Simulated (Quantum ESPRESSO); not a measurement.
# KMnAs: which magnetic order is lowest

Wanted: the moments of KMnAs and the energy of each order that was tried.

Program: Quantum ESPRESSO 7.5. Level of theory: LDA; plane waves with GBRV 1.5 LDA potentials, no spin-orbit coupling. Results are calculated unless marked as measured.

## 1. Set-up

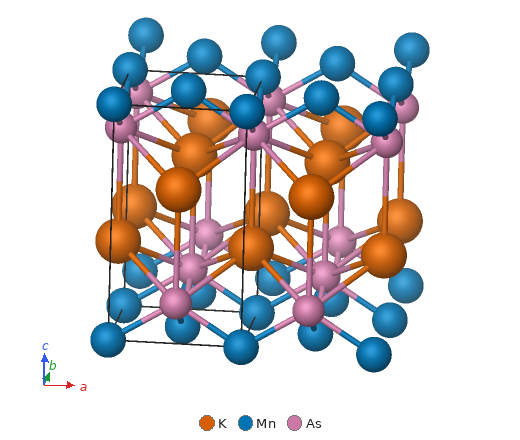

Start, viewed slightly off an axis; potassium orange, manganese blue, arsenic pink. 2×2×1 cells are drawn. Some periodic images of atoms are drawn too.

The cell comes from Materials Project 2023-11-01, a database of computed structures, and need not be the stable phase.

## 2. Start 1: ferro ++

The signs are those of the starting moments on the seeded atoms, the atoms that are given a moment.

Contents of pw.in:

```
&CONTROL
  calculation = 'scf'
  prefix = 'pwscf'
  outdir = './tmp'
  pseudo_dir = './pseudo'
  disk_io = 'nowf'
/
&SYSTEM
  ibrav = 0
  celldm(1) = 8
  nat = 6
  ntyp = 3
  ecutwfc = 40
  ecutrho = 280
  nbnd = 43
  occupations = 'smearing'
  smearing = 'fd'
  degauss = 0.00734986
  nspin = 2
  starting_magnetization(1) = 0
  starting_magnetization(2) = 0.2333
  starting_magnetization(3) = 0
/
&ELECTRONS
  conv_thr = 1.2d-08
  electron_maxstep = 150
  mixing_beta = 0.3
/
ATOMIC_SPECIES
K      39.0983 k_lda_v1.4.uspp.F.UPF
Mn     54.9380 mn_lda_v1.5.uspp.F.UPF
As     74.9216 as_lda_v1.uspp.F.UPF
CELL_PARAMETERS alat
   1.0327039104112    0.0000000000000    0.0000000000000
   0.0000000000000    1.0327039104112    0.0000000000000
   0.0000000000000    0.0000000000000    1.8837335668688
ATOMIC_POSITIONS crystal
K       0.5000000000    0.0000000000    0.6528580000
K       0.0000000000    0.5000000000    0.3471420000
Mn      0.5000000000    0.5000000000    0.0000000000
Mn      0.0000000000    0.0000000000    0.0000000000
As      0.5000000000    0.0000000000    0.1707350000
As      0.0000000000    0.5000000000    0.8292650000
K_POINTS automatic
6 6 6 0 0 0
```

On the command line:

```console
$ OMP_NUM_THREADS=1 mpirun -n 4 pw.x -nk 4 -in pw.in > pw.out
```

What it wrote:

```text
Program PWSCF v.7.5 starts

     Message from routine setup:
     using ibrav=0 with symmetry is DISCOURAGED, use correct ibrav instead

     K-points division:     npool     =       4
     Subspace diagonalization in iterative solution of the eigenvalue problem:

     G-vector sticks info
     --------------------
     sticks:   dense  smooth     PW     G-vecs:    dense   smooth      PW
     Sum        1517     869    261                81277    35145    5693

     Using Slab Decomposition

     bravais-lattice index     =            0
     lattice parameter (alat)  =       8.0000  a.u.
     unit-cell volume          =    1028.5871 (a.u.)^3
     number of atoms/cell      =            6
     number of atomic types    =            3
     number of electrons       =        58.00
     number of Kohn-Sham states=           43
     kinetic-energy cutoff     =      40.0000  Ry
     charge density cutoff     =     280.0000  Ry
     scf convergence threshold =      1.2E-08
     mixing beta               =       0.3000
     number of iterations used =            8  plain     mixing
     Exchange-correlation= SLA  PZ   NOGX NOGC
                           (   1   1   0   0   0   0   0)

     celldm(1)=   8.000000  celldm(2)=   0.000000  celldm(3)=   0.000000
     celldm(4)=   0.000000  celldm(5)=   0.000000  celldm(6)=   0.000000

     crystal axes: (cart. coord. in units of alat)
               a(1) = (   1.032704   0.000000   0.000000 )
               a(2) = (   0.000000   1.032704   0.000000 )
               a(3) = (   0.000000   0.000000   1.883734 )

     reciprocal axes: (cart. coord. in units 2 pi/alat)
               b(1) = (  0.968332  0.000000  0.000000 )
               b(2) = (  0.000000  0.968332  0.000000 )
               b(3) = (  0.000000  0.000000  0.530861 )

     PseudoPot. # 1 for K  read from file:
     k_lda_v1.4.uspp.F.UPF
     Pseudo is Ultrasoft + core correction, Zval =  9.0
     Generated by new atomic code, or converted to UPF format
     Using radial grid of  841 points,  6 beta functions with:
                l(1) =   0
                l(2) =   0
                l(3) =   1
                l(4) =   1
                l(5) =   2
                l(6) =   2
     Q(r) pseudized with  6 coefficients,  rinner =    1.500   1.500   1.500
                                                       1.500   1.500

     PseudoPot. # 2 for Mn read from file:
     mn_lda_v1.5.uspp.F.UPF
     Pseudo is Ultrasoft + core correction, Zval = 15.0
     Generated by new atomic code, or converted to UPF format
     Using radial grid of  859 points,  6 beta functions with:
                l(1) =   0
                l(2) =   0
                l(3) =   1
                l(4) =   1
                l(5) =   2
                l(6) =   2
     Q(r) pseudized with  8 coefficients,  rinner =    0.950   0.950   0.950
                                                       0.950   0.950

     PseudoPot. # 3 for As read from file:
     as_lda_v1.uspp.F.UPF
     Pseudo is Ultrasoft + core correction, Zval =  5.0
     Generated by new atomic code, or converted to UPF format
     Using radial grid of  875 points,  6 beta functions with:
                l(1) =   0
                l(2) =   0
                l(3) =   1
                l(4) =   1
                l(5) =   2
                l(6) =   2
     Q(r) pseudized with  8 coefficients,  rinner =    1.300   1.300   1.300
                                                       1.300   1.300

     atomic species   valence    mass     pseudopotential
     K                 9.00    39.09830     K ( 1.00)
     Mn               15.00    54.93800     Mn( 1.00)
     As                5.00    74.92160     As( 1.00)

     Starting magnetic structure
     atomic species   magnetization
     K               0.000
     Mn              0.233
     As              0.000

     16 Sym. Ops., with inversion, found ( 8 have fractional translation)

   Cartesian axes

     site n.     atom                  positions (alat units)
         1        K      tau(   1) = (   0.5163520   0.0000000   1.2298105  )
         2        K      tau(   2) = (   0.0000000   0.5163520   0.6539230  )
         3        Mn     tau(   3) = (   0.5163520   0.5163520   0.0000000  )
         4        Mn     tau(   4) = (   0.0000000   0.0000000   0.0000000  )
         5        As     tau(   5) = (   0.5163520   0.0000000   0.3216193  )
         6        As     tau(   6) = (   0.0000000   0.5163520   1.5621143  )

     number of k points=    40  Fermi-Dirac smearing, width (Ry)=  0.0073
                       cart. coord. in units 2pi/alat
        k(    1) = (   0.0000000   0.0000000   0.0000000), wk =   0.0046296
        k(    2) = (   0.0000000   0.0000000   0.0884768), wk =   0.0092593
        k(    3) = (   0.0000000   0.0000000   0.1769535), wk =   0.0092593
        k(    4) = (   0.0000000   0.0000000  -0.2654303), wk =   0.0046296
        k(    5) = (   0.0000000   0.1613886   0.0000000), wk =   0.0185185
        [... 35 further k-points ...]

     Dense  grid:    81277 G-vectors     FFT dimensions: (  48,  48,  81)

     Smooth grid:    35145 G-vectors     FFT dimensions: (  36,  36,  64)

     Check: negative core charge=   -0.000018
     Generating pointlists ...
     new r_m :   0.3309 (alat units)  2.6475 (a.u.) for type    1
     new r_m :   0.2509 (alat units)  2.0075 (a.u.) for type    2
     new r_m :   0.2509 (alat units)  2.0075 (a.u.) for type    3

     Initial potential from superposition of free atoms

     starting charge      55.9939, renormalised to      58.0000
     Starting wfcs are   50 randomized atomic wfcs

     Self-consistent Calculation

     iteration #  1     ecut=    40.00 Ry     beta= 0.30
     Davidson diagonalization with overlap
     ethr =  1.00E-02,  avg # of iterations =  6.2

     total energy              =    -611.87388716 Ry
     estimated scf accuracy    <      11.13113461 Ry

     total magnetization       =     4.59 Bohr mag/cell
     absolute magnetization    =     4.74 Bohr mag/cell

     iteration #  2     ecut=    40.00 Ry     beta= 0.30
     Davidson diagonalization with overlap
     ethr =  1.00E-02,  avg # of iterations =  3.5

     total energy              =    -613.37277294 Ry
     estimated scf accuracy    <      35.59757823 Ry

     total magnetization       =     0.72 Bohr mag/cell
     absolute magnetization    =     0.73 Bohr mag/cell

     iteration #  3     ecut=    40.00 Ry     beta= 0.30
     Davidson diagonalization with overlap
     ethr =  1.00E-02,  avg # of iterations =  2.0

     total energy              =    -615.94988513 Ry
     estimated scf accuracy    <       0.46744305 Ry

     total magnetization       =     5.91 Bohr mag/cell
     absolute magnetization    =     6.18 Bohr mag/cell

     [... further iterations left out ...]

     iteration # 14     ecut=    40.00 Ry     beta= 0.30
     Davidson diagonalization with overlap
     ethr =  2.64E-09,  avg # of iterations =  2.0

     total energy              =    -615.96114483 Ry
     estimated scf accuracy    <       0.00000032 Ry

     total magnetization       =     7.69 Bohr mag/cell
     absolute magnetization    =     7.96 Bohr mag/cell

     iteration # 15     ecut=    40.00 Ry     beta= 0.30
     Davidson diagonalization with overlap
     ethr =  5.46E-10,  avg # of iterations =  5.1

     total energy              =    -615.96114496 Ry
     estimated scf accuracy    <       0.00000009 Ry

     total magnetization       =     7.69 Bohr mag/cell
     absolute magnetization    =     7.96 Bohr mag/cell

     iteration # 16     ecut=    40.00 Ry     beta= 0.30
     Davidson diagonalization with overlap
     ethr =  1.54E-10,  avg # of iterations =  3.5

     total energy              =    -615.96114497 Ry
     estimated scf accuracy    <       0.00000002 Ry

     total magnetization       =     7.69 Bohr mag/cell
     absolute magnetization    =     7.96 Bohr mag/cell

     iteration # 17     ecut=    40.00 Ry     beta= 0.30
     Davidson diagonalization with overlap
     ethr =  3.40E-11,  avg # of iterations =  5.2

     Magnetic moment per site  (integrated on atomic sphere of radius R)
     atom   1 (R=0.331)  charge=  8.0698  magn=  0.0364
     atom   2 (R=0.331)  charge=  8.0698  magn=  0.0364
     atom   3 (R=0.251)  charge= 13.2973  magn=  3.4575
     atom   4 (R=0.251)  charge= 13.2973  magn=  3.4575
     atom   5 (R=0.251)  charge=  3.0072  magn= -0.0432
     atom   6 (R=0.251)  charge=  3.0072  magn= -0.0432

     End of self-consistent calculation

     [... lines left out ...]
     the Fermi energy is     6.9235 ev

!    total energy              =    -615.96114498 Ry
     estimated scf accuracy    <          1.6E-09 Ry
     smearing contrib. (-TS)   =      -0.01104684 Ry
     internal energy E=F+TS    =    -615.95009814 Ry

     The total energy is F=E-TS. E is the sum of the following terms:
     one-electron contribution =    -470.21472140 Ry
     hartree contribution      =     249.88374098 Ry
     xc contribution           =    -132.56686004 Ry
     ewald contribution        =    -263.05225768 Ry

     total magnetization       =     7.69 Bohr mag/cell
     absolute magnetization    =     7.96 Bohr mag/cell

     convergence has been achieved in  17 iterations

=------------------------------------------------------------------------------=
   JOB DONE.
=------------------------------------------------------------------------------=
```

Run time: 2 min. Hardware: 4 MPI ranks of Arm Neoverse V2, shared host; peak memory 0.87 GiB; 7.8 min of CPU time.

Spin moment in the atom's sphere by atom:

| atom | spin moment in the atom's sphere (μB) |
| --- | --- |
| K1 | 0.04 |
| K2 | 0.04 |
| Mn3 | 3.46 |
| Mn4 | 3.46 |
| As5 | -0.04 |
| As6 | -0.04 |

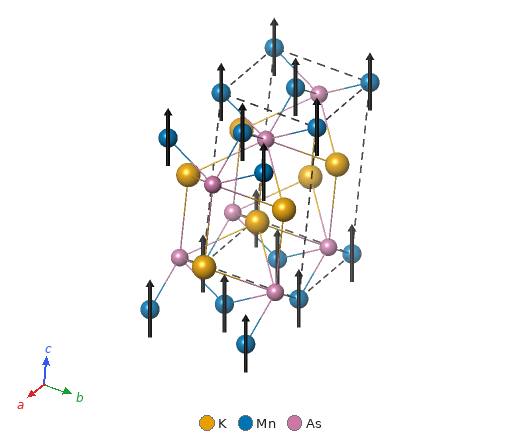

Spin moment in the atom's sphere as arrows, the longest 3.46 μB. Up and down stand for the sign. Arrows give size and sign along the axis of quantisation, drawn up and down the page. 2×1×1 cells are drawn. Some periodic images of atoms are drawn too.

Read from the output:

- smearing term TS: 0.1503 eV
- magnetization: 7.693 μB
- absolute magnetization: 7.959 μB
- final state: ferromagnetic

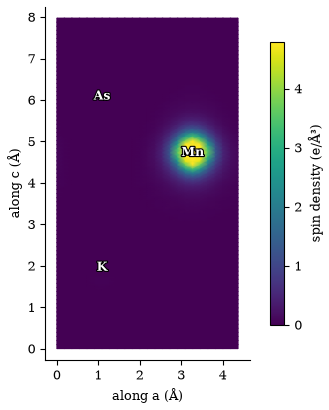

Spin density in the ac plane at fractional y = 0.000, with atoms of K and Mn and As within 0.2 Å of it. The map starts off the cell's origin, so that atoms lie inside it.

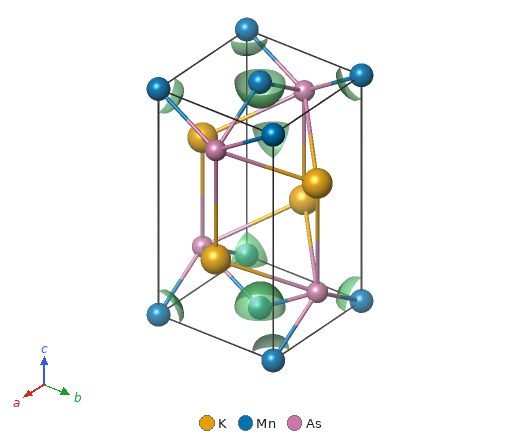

Surface of spin density = 0.36 e/Å³, which holds about 70 % of the integral of its size.

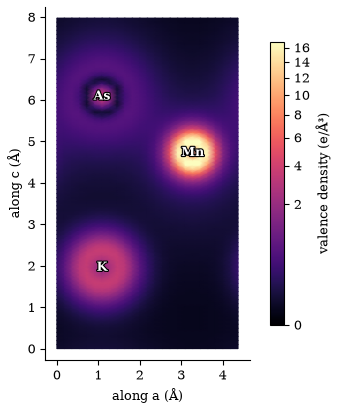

Valence density in the ac plane at fractional y = 0.000, with atoms of K and Mn and As within 0.2 Å of it. It is the smooth field of the valence electrons, not physical close to the nuclei. The map starts off the cell's origin, so that atoms lie inside it. The colour scale is stretched toward low values.

(Continued in part 2 of 3.)

[Logs and program files are shortened in this print: banners, set-up blocks, solver, clock and traceback lines can be left out without a mark of their own.]

[Logs are printed without paths, hosts, clocks, repeated set-up lines and the standing remarks that a program may print on its own settings, such as how far it seeks lower states.]

[Hosts, paths, dates, database ids (printed as entryN), source tags and the programs' standing remarks are cut or masked in the printed files.]

[Where a cell is said to come from a database of computed structures, the database is the Materials Project.]
